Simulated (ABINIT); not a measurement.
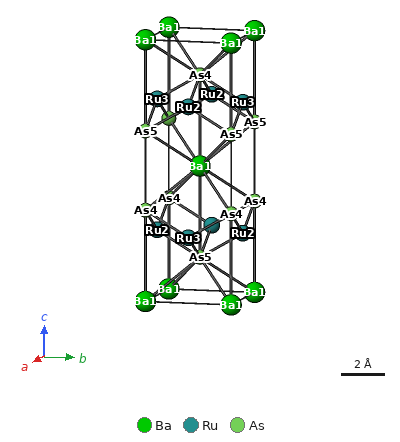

The input geometry (ball-and-stick view of the cell 2 times as large as that of the calculation, set on its symmetry axes, seen slightly off an axis; atoms are numbered from 1 in the order of the input). An atom can appear more than once, as a periodic image.

Positron calculation, with input and output: BaRu₂As₂ (part 1 of 2)

- system: BaRu₂As₂ (I4/mmm, 5 atoms in the cell)
- method: Kohn-Sham DFT of a periodic cell, LDA, JTH PAW LDA v2.0, no spin polarisation (ABINIT 10.8.3)

The structure derives from a Materials Project entry.

### Input
```
# Datasets
ndtset 2

# Pseudopotentials
pp_dirpath "./"
pseudos "Ba.LDA_PW-JTH.xml, Ru.LDA_PW-JTH.xml, As.LDA_PW-JTH.xml"

# Structure
acell 6.8770743597 6.8770743597 6.8770743597 Angstrom
rprim
    -0.3032692003     0.3032692003     0.9033579492
     0.3032692003    -0.3032692003     0.9033579492
     0.3032692003     0.3032692003    -0.9033579492
ntypat 3
znucl 56 44 33
natom 5
typat 1 2 2 3 3
xred
            0.0            0.0            0.0
            1/4            3/4            1/2
            3/4            1/4            1/2
   0.3486327400   0.3486327400            0.0
   0.6513672600   0.6513672600            0.0

# Plane-wave basis
ecut 13.0
pawecutdg 26.0

# Exchange and correlation
ixc 7

# SCF cycle
nstep 80

# Output
iomode 3
prteig 0
prtebands 0
prtwf 0

# Dataset 1: electrons
kptopt1 1
ngkpt1 6 6 6
nshiftk1 1
shiftk1 0.0 0.0 0.0
nband1 44
occopt1 7
tsmear1 0.00734986
tolvrs1 1.0e-10
prtden1 1

# Dataset 2: positron in the electrons' density
positron2 1
ixcpositron2 31
getden2 1
kptopt2 0
nkpt2 1
kpt2 0.0 0.0 0.0
nband2 1
occopt2 2
occ2 1.0
posocc2 1.0
toldfe2 1.0e-7
nline2 10
nnsclo2 2
optforces2 0
optstress2 0
prtden2 0
```

Hardware: 1 thread of Intel Xeon @ 2.90GHz (Ice Lake), 16 GiB of memory available, shared host.

Command:
```bash
abinit run.abi > log 2>&1
```

### The program's output
```
.Version 10.8.3 of ABINIT
 DATASET    1 : space group I4/m m m (#139); Bravais tI (body-center tetrag.)
================================================================================
 Values of the parameters that define the memory need for DATASET  1.
     intxc =       0    ionmov =       0      iscf =      17    lmnmax =      18
     lnmax =       6     mgfft =      45  mpssoang =       3    mqgrid =    3001
     natom =       5  nloc_mem =       2    nspden =       1   nspinor =       1
    nsppol =       1      nsym =      16    n1xccc =       1    ntypat =       3
    occopt =       7   xclevel =       1
       mpw =        1649          nfft =       91125          nkpt =          30
 PAW method is used; the additional fine FFT grid is defined by:
   mgfftf=        60    nfftf =    216000
================================================================================
================================================================================

 DATASET    2 : space group I4/m m m (#139); Bravais tI (body-center tetrag.)
================================================================================
 Values of the parameters that define the memory need for DATASET  2.
     intxc =       0    ionmov =       0      iscf =      17    lmnmax =      18
     lnmax =       6     mgfft =      45  mpssoang =       3    mqgrid =    3001
     natom =       5  nloc_mem =       2    nspden =       1   nspinor =       1
    nsppol =       1      nsym =      16    n1xccc =       1    ntypat =       3
    occopt =       2   xclevel =       1
       mpw =         812          nfft =       91125          nkpt =           1
 PAW method is used; the additional fine FFT grid is defined by:
   mgfftf=        60    nfftf =    216000
================================================================================
================================================================================

--------------------------------------------------------------------------------
------------- Echo of variables that govern the present computation ------------
--------------------------------------------------------------------------------
 -outvars: echo values of preprocessed input variables --------
            acell      1.2995787087E+01  1.2995787087E+01  1.2995787087E+01 Bohr
              amu      1.37327000E+02  1.01070000E+02  7.49215900E+01
             ecut      1.30000000E+01 Hartree
           getden1          0
           getden2          1
              ixc           7
      ixcpositron1          1
      ixcpositron2         31
           jdtset        1    2
           kptopt1          1
           kptopt2          0
         kptrlatt        6    0    0      0    6    0      0    0    6
          kptrlen1     4.72946635E+01
          kptrlen2     3.00000000E+01
            natom           5
            nband1         44
            nband2          1
           ndtset           2
            ngfft          45      45      45
          ngfftdg          60      60      60
             nkpt1         30
             nkpt2          1
            nline1          4
            nline2         10
           nnsclo1          0
           nnsclo2          2
            nstep          80
             nsym          16
           ntypat           3
           occopt1          7
           occopt2          2
        optforces1          2
        optforces2          0
        optstress1          1
        optstress2          0
        pawecutdg      2.60000000E+01 Hartree
         positron1          0
         positron2          1
           prtden1          1
           prtden2          0
        prtebands           0
           prteig           0
            prtwf           0
            rprim     -3.0326920030E-01  3.0326920030E-01  9.0335794920E-01
                       3.0326920030E-01 -3.0326920030E-01  9.0335794920E-01
                       3.0326920030E-01  3.0326920030E-01 -9.0335794920E-01
           shiftk1     0.00000000E+00  0.00000000E+00  0.00000000E+00
           shiftk2     5.00000000E-01  5.00000000E-01  5.00000000E-01
          spgroup         139
           toldfe1     0.00000000E+00 Hartree
           toldfe2     1.00000000E-07 Hartree
           tolvrs1     1.00000000E-10
           tolvrs2     0.00000000E+00
           tsmear1     7.34986000E-03 Hartree
           tsmear2     1.00000000E-02 Hartree
            typat      1  2  2  3  3
           useylm           1
           xangst      0.0000000000E+00  0.0000000000E+00  0.0000000000E+00
                       2.0856048415E+00 -1.1750094465E-16  3.1062298950E+00
                       1.1404770688E-16  2.0856048415E+00  3.1062298950E+00
                       1.0911301984E-17  1.7831224363E-17  4.3317337575E+00
                      -3.1701249622E-16  3.7071353598E-16  8.0931858226E+00
            xcart      0.0000000000E+00  0.0000000000E+00  0.0000000000E+00
                       3.9412219572E+00 -2.2204460493E-16  5.8699237857E+00
                       2.1551893128E-16  3.9412219572E+00  5.8699237857E+00
                       2.0619372427E-17  3.3696130536E-17  8.1857904520E+00
                      -5.9906679635E-16  7.0054705417E-16  1.5293904691E+01
             xred      0.0000000000E+00  0.0000000000E+00  0.0000000000E+00
                       2.5000000000E-01  7.5000000000E-01  5.0000000000E-01
                       7.5000000000E-01  2.5000000000E-01  5.0000000000E-01
                       3.4863274000E-01  3.4863274000E-01  6.8906932357E-18
                       6.5136726000E-01  6.5136726000E-01  1.2874212481E-17
            znucl       56.00000   44.00000   33.00000

================================================================================

 chkinp: Checking input parameters for consistency, jdtset=   1.

 chkinp: Checking input parameters for consistency, jdtset=   2.

================================================================================
== DATASET  1 ==================================================================

--- !DatasetInfo
iteration_state: {dtset: 1, }
dimensions: {natom: 5, nkpt: 30, mband: 44, nsppol: 1, nspinor: 1, nspden: 1, mpw: 1649, }
cutoff_energies: {ecut:  13.0, pawecutdg:  26.0, }
electrons: {nelect:   7.20000000E+01, charge:   0.00000000E+00, occopt:   7.00000000E+00, tsmear:   7.34986000E-03, }
meta: {optdriver: 0, ionmov: 0, optcell: 0, iscf: 17, paral_kgb: 0, }
...

 Exchange-correlation functional for the present dataset will be:
  LDA: Perdew-Wang 92 LSD fit to Ceperley-Alder data - ixc=7
  J.P.Perdew and Y.Wang, PRB 45, 13244 (1992)

 Real(R)+Recip(G) space primitive vectors, cartesian coordinates (Bohr,Bohr^-1):
 R(1)= -3.9412220  3.9412220 11.7398476  G(1)=  0.0000000  0.1268642  0.0425900
 R(2)=  3.9412220 -3.9412220 11.7398476  G(2)=  0.1268642  0.0000000  0.0425900
 R(3)=  3.9412220  3.9412220-11.7398476  G(3)=  0.1268642  0.1268642  0.0000000
 Unit cell volume ucvol=  7.2943103E+02 bohr^3
 Angles (23,13,12)=  1.44691870E+02  1.44691870E+02  5.07939470E+01 degrees

 Coarse grid specifications (used for wave-functions):

 getcut: wavevector=  0.0000  0.0000  0.0000  ngfft=  45  45  45
         ecut(hartree)=     13.000   => boxcut(ratio)=   2.08603

 Fine grid specifications (used for densities):

 getcut: wavevector=  0.0000  0.0000  0.0000  ngfft=  60  60  60
         ecut(hartree)=     26.000   => boxcut(ratio)=   2.01291

--- Pseudopotential description ------------------------------------------------
- pspini: atom type   1  psp file is ./Ba.LDA_PW-JTH.xml
 Pseudopotential format is: paw10
 basis_size (lnmax)=  6 (lmn_size= 18), orbitals=   0   0   1   1   2   2
 Spheres core radius: rc_sph= 2.31518568
 Shapefunction is SIN type: shapef(r)=[sin(pi*r/rshp)/(pi*r/rshp)]**2
 Radius for shape functions =  1.90897922
 Compensation charge density is not taken into account in XC energy/potential

- pspini: atom type   2  psp file is ./Ru.LDA_PW-JTH.xml
 Pseudopotential format is: paw10
 basis_size (lnmax)=  6 (lmn_size= 18), orbitals=   0   0   1   1   2   2
 Spheres core radius: rc_sph= 2.21046734
 Shapefunction is SIN type: shapef(r)=[sin(pi*r/rshp)/(pi*r/rshp)]**2
 Radius for shape functions =  2.00219127
 Compensation charge density is not taken into account in XC energy/potential

- pspini: atom type   3  psp file is ./As.LDA_PW-JTH.xml
 Pseudopotential format is: paw10
 basis_size (lnmax)=  6 (lmn_size= 18), orbitals=   0   0   1   1   2   2
 Spheres core radius: rc_sph= 2.10391912
 Shapefunction is BESSEL type: shapef(r,l)=aa(1,l)*jl(q(1,l)*r)+aa(2,l)*jl(q(2,l)*r)
 Radius for shape functions =  1.70360438
 Compensation charge density is not taken into account in XC energy/potential

   1.22010441E+04                                ecore*ucvol(ha*bohr**3)
--------------------------------------------------------------------------------

================================================================================

--- !BeginCycle
iteration_state: {dtset: 1, }
solver: {iscf: 17, nstep: 80, nline: 4, wfoptalg: 10, }
tolerances: {tolvrs: 1.00E-10, }
...

     iter   Etot(hartree)      deltaE(h)  residm     nres2
 ETOT  1  -443.05806988160    -4.431E+02 4.717E+00 2.737E+01
 ETOT  2  -446.35972997951    -3.302E+00 6.286E-02 2.965E+01
 ETOT  3  -446.25878846509     1.009E-01 3.607E-02 3.612E+00
 ETOT  4  -446.25506624827     3.722E-03 9.036E-03 1.342E+00
 ETOT  5  -446.24469530770     1.037E-02 8.752E-03 3.354E-01
 ETOT  6  -446.24339733530     1.298E-03 5.328E-03 7.466E-02
 ETOT  7  -446.24319528791     2.020E-04 2.858E-03 2.998E-03
 ETOT  8  -446.24318847806     6.810E-06 2.885E-03 1.872E-04
 ETOT  9  -446.24319006415    -1.586E-06 1.507E-03 1.787E-04
 ETOT 10  -446.24318901546     1.049E-06 2.610E-03 3.167E-06
 ETOT 11  -446.24318905099    -3.553E-08 7.910E-04 1.340E-06
 ETOT 12  -446.24318904717     3.817E-09 1.574E-03 1.775E-07
 ETOT 13  -446.24318904685     3.220E-10 4.128E-04 1.353E-08
 ETOT 14  -446.24318904684     1.216E-11 7.110E-04 2.374E-09
 ETOT 15  -446.24318904683     4.775E-12 3.022E-04 2.944E-10
 ETOT 16  -446.24318904683     3.581E-12 4.685E-04 6.349E-11

 At SCF step   16       nres2   =  6.35E-11 < tolvrs=  1.00E-10 =>converged.

 Cartesian components of stress tensor (hartree/bohr^3)
  sigma(1 1)=  1.96394188E-04  sigma(3 2)=  0.00000000E+00
  sigma(2 2)=  1.96394188E-04  sigma(3 1)=  0.00000000E+00
  sigma(3 3)=  1.68489315E-04  sigma(2 1)=  0.00000000E+00

--- !ResultsGS
iteration_state: {dtset: 1, }
comment   : Summary of ground state results
lattice_vectors:
- [ -3.9412220,   3.9412220,  11.7398476, ]
- [  3.9412220,  -3.9412220,  11.7398476, ]
- [  3.9412220,   3.9412220, -11.7398476, ]
lattice_lengths: [  12.99579,   12.99579,   12.99579, ]
lattice_angles: [144.692, 144.692,  50.794, ] # degrees, (23, 13, 12)
lattice_volume:   7.2943103E+02
convergence: {deltae:  3.581E-12, res2:  6.349E-11, residm:  4.685E-04, diffor: null, }
etotal    :  -4.46243189E+02
entropy   :   0.00000000E+00
fermie    :   2.66781278E-01
cartesian_stress_tensor: # hartree/bohr^3
- [  1.96394188E-04,   0.00000000E+00,   0.00000000E+00, ]
- [  0.00000000E+00,   1.96394188E-04,   0.00000000E+00, ]
- [  0.00000000E+00,   0.00000000E+00,   1.68489315E-04, ]
pressure_GPa:  -5.5045E+00
xred      :
- [  0.0000E+00,   0.0000E+00,   0.0000E+00, Ba]
- [  2.5000E-01,   7.5000E-01,   5.0000E-01, Ru]
- [  7.5000E-01,   2.5000E-01,   5.0000E-01, Ru]
- [  3.4863E-01,   3.4863E-01,   6.8907E-18, As]
- [  6.5137E-01,   6.5137E-01,   1.2874E-17, As]
cartesian_forces: # hartree/bohr
- [  3.49531803E-19,  -1.70885240E-19,  -0.00000000E+00, ]
- [  3.49531803E-19,  -1.70885240E-19,  -3.76292881E-30, ]
- [  3.49531803E-19,  -1.70885240E-19,  -2.12496952E-47, ]
- [ -7.29784951E-19,  -1.25020199E-18,  -3.65242645E-03, ]
- [ -3.18810457E-19,   1.76285771E-18,   3.65242645E-03, ]
force_length_stats: {min:   3.89068434E-19, max:   3.65242645E-03, mean:   1.46097058E-03, }
...

 Integrated electronic density in atomic spheres:
 ------------------------------------------------
 Atom  Sphere_radius  Integrated_density
    1        2.31519          6.48297057
    2        2.21047         13.79358433
    3        2.21047         13.79358433
    4        2.10392         12.76390249
    5        2.10392         12.76390249

================================================================================

 ----iterations are completed or convergence reached----

 Mean square residual over all n,k,spin=   21.833E-07; max=  46.849E-05
 reduced coordinates (array xred) for    5 atoms
       0.000000000000      0.000000000000      0.000000000000
       0.250000000000      0.750000000000      0.500000000000
       0.750000000000      0.250000000000      0.500000000000
       0.348632740000      0.348632740000      0.000000000000
       0.651367260000      0.651367260000      0.000000000000
 rms dE/dt=  2.7119E-02; max dE/dt=  4.2879E-02; dE/dt below (all hartree)
    1       0.000000000000      0.000000000000      0.000000000000
    2       0.000000000000      0.000000000000     -0.000000000000
    3      -0.000000000000      0.000000000000      0.000000000000
    4       0.042878929847      0.042878929847     -0.042878929847
    5      -0.042878929847     -0.042878929847      0.042878929847

 cartesian coordinates (angstrom) at end:
    1      0.00000000000000     0.00000000000000     0.00000000000000
    2      2.08560484146985    -0.00000000000000     3.10622989503725
    3      0.00000000000000     2.08560484146985     3.10622989503725
    4      0.00000000000000     0.00000000000000     4.33173375750699
    5     -0.00000000000000     0.00000000000000     8.09318582264200
```

The ABINIT run behind this (5 atoms in its input) needed 3.5 min (wall time) on one thread of Intel Xeon Platinum 8375C (Ice Lake). The machine was shared, so the time is rough.
